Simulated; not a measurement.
# Phonon branches of SrSnP

SrSnP (space group P4/nmm, No. 129); a = 4.318 Å and c = 8.896 Å. The phonons were computed with PBEsol by linear response on a 3 × 3 × 2 mesh of wavevectors (a plane-wave cutoff of 420 eV and 9 × 9 × 4 k-points), at the computed lattice constants. The density of states beside it is slightly smoothed. Dots mark the points of the path between which the lines are smooth curves.

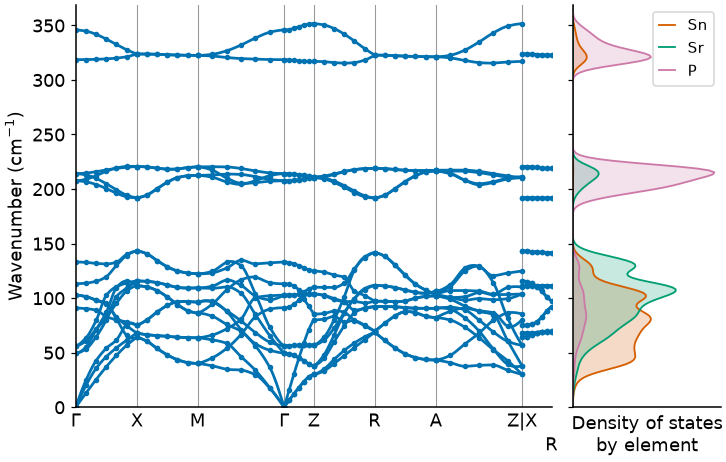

With six atoms in the primitive cell there are 18 branches, three of them acoustic. The highest frequency on these lines is 352 cm⁻¹, at Z. A gap from 221 to 315 cm⁻¹ parts the lower 16 branches from the upper 2. Half of the modes lie below 109 cm⁻¹. The zero-point energy comes to 26 meV per atom.

Run time: 67 s on 1 × NVIDIA GB200 with 16 threads of Arm Neoverse V2, shared host (DFPT phonons and electron-phonon coupling, PBEsol, SrSnP, 6 atoms, k-mesh 9×9×4, cutoff 420 eV, q-mesh 3×3×2, dense mesh 12×12×8).
